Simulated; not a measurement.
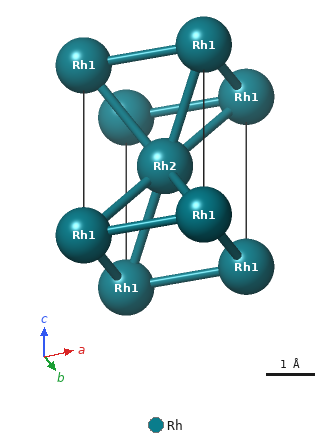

Figure 1. The structure as given in the input (ball-and-stick view of the reduced cell, seen at an oblique angle; atoms are numbered from 1 in the order of the input). An atom can appear more than once, as a periodic image. Near neighbours in the periodic cell (some may lie outside the picture): Rh has 12 Rh at 2.71 to 2.78 Å.

## Rh: single-point calculation

System: Rh (I4/mmm, 2 atoms in the cell).
Method: DFT PBE, scalar-relativistic, plane waves, PAW, no spin polarisation.

The structure derives from a Materials Project entry. It belongs to a series of runs on one base structure; here: band edges of the strained film's bulk. Figures and captions count atoms from 1; the log counts them from 0 in places.

**Input file**
```yaml
crystal:
  lattice:
    - [3.9364226082, 0.0, 0.0]
    - [0.0, 3.9364226082, 0.0]
    - [-1.9682113041, 0.0, 1.8695737598]
  atoms:
    - { symbol: Rh, position: [0.0, 0.0, 0.0] }
    - { symbol: Rh, position: [0.5, 0.5, 0.0] }
basis:
  ecutwfc: 420
kpoints:
  mp_grid: { grid: [9, 9, 18] }
hamiltonian:
  xc: pbe
scf:
  occupations: { method: gaussian, width: 0.1 }
output:
  forces: true
  stress: true
  eigenvalues: true
```

Launch command:
```bash
dft run input.yaml --threads 4 --pin off --max-ram 8192MiB --backend cpu --events-out ev --progress --plain --runs-dir out
```

**What the program printed**
```
Engine: dft, aarch64-unknown-linux-gnu
Pseudopotentials: kind: paw
Pseudopotential: Rh, paw, valence charge 17, recommended cutoff 420 eV (normal), Rh.paw
Functional definition: PBE
  parameter kappa = 0.804
  parameter beta = 0.06672455060314922
  exchange = pbe_x(kappa = kappa, mu = beta*pi^2/3)
  correlation = pbe_c(beta = beta)
Crystal: 2 atoms, lattice volume = 28.970 Å³
Basis set: ecut = 420 eV, 561 PW (Γ), exchange–correlation on 54×54×40 points (8 copies of the dense FFT grid, shifted against one another)
Bands: 21, of which v1, the nominal top of the filled ones, is band 17 counted from 1 (16 counted from 0)
Symmetry: 16 space group operations
Space group: I4/mmm (ITA 139), of the structure as read, at distance tolerance 3.1e-5 Å
k-points: 250 of 1458
Non-local potential: Rh, projectors of the file, l = 0: 3, l = 1: 2, l = 2: 2, l = 3: 1
PAW form: soft (Blöchl's): semilocal exchange-correlation on the pseudo side does not see the compensation charge
PAW one-centre angular grid: Rh, 590 points (default); XC on 64 Gauss nodes
Initial density: superposition of atomic densities (neutral atoms: chi_scale 0, normalization atom), corrected by the library's trained network
Initial wavefunctions: pseudopotential atomic-orbital guess
Functional: x = pbe(κ = 0.804, μ = 0.2195149727645171), c = pbe(β = 0.06672455060314922)
SCF iter   1: F=—  HF=-12805.729132 eV  |F-HF|=—  |Δ(HF+E_count)|=         —  Δρ=3.57e-3  dr2=5.91e-4  ethr=1.77e-3  ⟨swp⟩=4.7  Hψ=20207  notcnv=0
preconditioner: auto → none  [metal: Δε(μ)=0.002 eV  Ē_g=7.136 eV  σ=0.100 eV  W_gap=0.01  n_scr=6 (ndim 8)  ℏωp=29.3 eV  f_vac=0.000  D(μ)=2.88/eV (n_scr^D=36)  sad-step TF]
SCF iter   2: F=—  HF=-12805.730561 eV  |F-HF|=—  |Δ(HF+E_count)|=   1.43e-3  Δρ=1.92e-3  dr2=1.71e-4  ethr=1.74e-6  ⟨swp⟩=2.5  Hψ=11764  notcnv=0
SCF iter   3: F=—  HF=-12805.730629 eV  |F-HF|=—  |Δ(HF+E_count)|=   6.82e-5  Δρ=3.48e-4  dr2=3.09e-5  ethr=5.04e-7  ⟨swp⟩=2.0  Hψ=7403  notcnv=0
SCF iter   4: F=—  HF=-12805.730620 eV  |F-HF|=—  |Δ(HF+E_count)|=   9.22e-6  Δρ=9.44e-5  dr2=1.54e-6  ethr=9.08e-8  ⟨swp⟩=2.1  Hψ=7424  notcnv=0
iter 5 did not close the SCF: its close was put off for the readings that it lacked (scf_convergence_deferred on its scf_iter line)
SCF iter   5: F=-12805.730619 eV  HF=-12805.730619 eV  |F-HF|=5.96e-8  |Δ(HF+E_count)|=   9.03e-7  Δρ=2.41e-5  dr2=8.87e-8  ethr=4.54e-9  ⟨swp⟩=2.0  Hψ=7366  notcnv=0
SCF iter   6: F=-12805.730619 eV  HF=-12805.730619 eV  |F-HF|=1.37e-8  |Δ(HF+E_count)|=   2.14e-8  Δρ=8.95e-6  dr2=1.90e-8  ethr=2.61e-10  ⟨swp⟩=2.7  Hψ=18215  notcnv=0
SCF 1 converged in 6 iterations: F = -12805.730619 eV  dr2 = 1.90e-8
  greatest PAW one-centre occupation: 1.000 electrons in one spin orbital (limit 2), on the Rh atom at site 1 (counted from 0), in its partial waves of l = 0
SCF converged after 6 iterations
Free energy (F): -12805.730619 eV
Harris-Foulkes:  -12805.730619 eV  (|F-HF|=1.37e-8)
Internal energy: -12805.716216 eV  (E = F + TS)
E sigma→0 (E₀):  -12805.723417 eV
Entropy (-TS):   -0.014403 eV (-7.202 meV/atom)
Fermi energy:    20.929139 eV
--- Per-component energies (eV) ---
  E_band       = -213.462376
  E_kinetic    = 1143.713422
  E_local      = -3254.480894  (includes V_loc(G=0)·N_el)
  E_nonlocal   = 709.260342
  E_hartree    = 1142.870087
  E_xc         = -442.712157
  E_vxc        = -555.650901  (∫ρ·V_xc dr)
  E_paw        = -7173.712862  (= ΣΔE_a)
  E_vpaw       = -542.055038  (= ΣTr[D̂ρ^β])
  E_aug_tail   = 0.001752  (compensation charges beyond the density's cutoff)
  E_ewald      = -4930.655905
  E_smearing   = -0.014403  (= −TS)
  E_closure    = 0.000000  (closes the sum)
  Σ components = -12805.730619   (vs F -12805.730619, Δ=0.00e0)
--- Forces (eV/Å), atoms counted from 1 ---
  atom   1  Rh     0.00000000     0.00000000     0.00000000
  atom   2  Rh    -0.00000000     0.00000000     0.00000000
  max |Σ_I F_I| component: 3.65e-30 eV/Å
--- Stress (GPa, compression-positive) ---
      -10.408211      -0.000000       0.000000
        0.000000     -10.408212       0.000000
        0.000000       0.000000      -0.061281
  P = ⅓ Tr σ = -6.9592 GPa (-69.592 kbar)
--- Band table (eV; the first three rows and the last of 250) ---
  k-point 0: bands = ["-57.7901", "-57.6763", "-25.9035", "-25.5419", "-25.5036", "-25.3293", "-25.3293", "-25.3006", "13.3489", "15.0933", "15.4706", "17.9428", "17.9428", "18.4342", "19.7006", "20.2949", "21.4107", "21.6019", "22.0184", "23.7913", "32.0855"]
  k-point 1: bands = ["-57.7861", "-57.6762", "-25.8917", "-25.5430", "-25.5159", "-25.3373", "-25.3373", "-25.3198", "13.5182", "15.2139", "15.5676", "18.0210", "18.0210", "18.3167", "19.7465", "20.1933", "21.2062", "21.2789", "21.6025", "24.7068", "32.0094"]
  k-point 2: bands = ["-57.7746", "-57.6761", "-25.8576", "-25.5512", "-25.5458", "-25.3743", "-25.3604", "-25.3604", "14.0055", "15.5498", "15.8575", "17.9916", "18.2540", "18.2540", "19.8802", "19.9158", "19.9886", "20.9079", "21.6040", "26.2264", "31.7963"]
  k-point 249: bands = ["-57.7123", "-57.6994", "-25.7390", "-25.7051", "-25.5695", "-25.5200", "-25.4425", "-25.4164", "16.5684", "16.8790", "17.3805", "17.3981", "17.5464", "17.9814", "19.0372", "19.2872", "19.4824", "19.9338", "22.6236", "23.5546", "34.3934"]
```

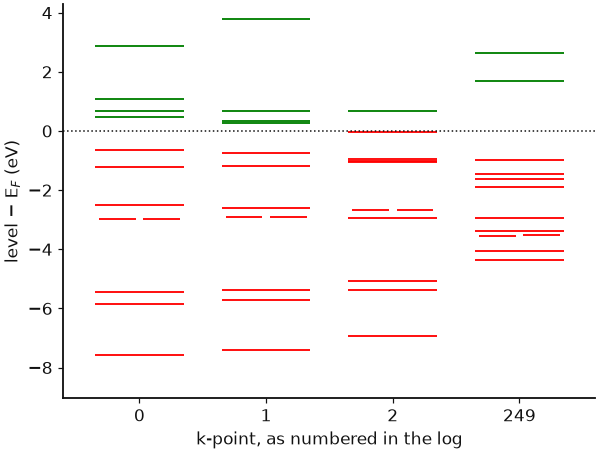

Figure 2. Kohn–Sham levels near the Fermi level (dotted) at the few k-points that the log prints; levels within 0.02 eV of each other stand side by side. The system is metallic on the full mesh.

**Results in brief**

| quantity | value |
| --- | --- |
| outcome | converged |
| space group (tolerance 0.01 Å) | I4/mmm (139) |
| electrons treated | 34 |
| free energy | −12805.7306 eV |
| Fermi energy | 20.929 eV |
| gap on the k-point mesh | none (metallic) |
| pressure | −6.96 GPa |
| largest force (length of the vector) | under 0.001 eV/Å |
| hardware | 4 threads of Arm Neoverse V1, 24 GiB of memory available, shared host |
| wall time | 2.2 s (CPU time 8.3 s) |
| peak memory | 0.4 GiB |
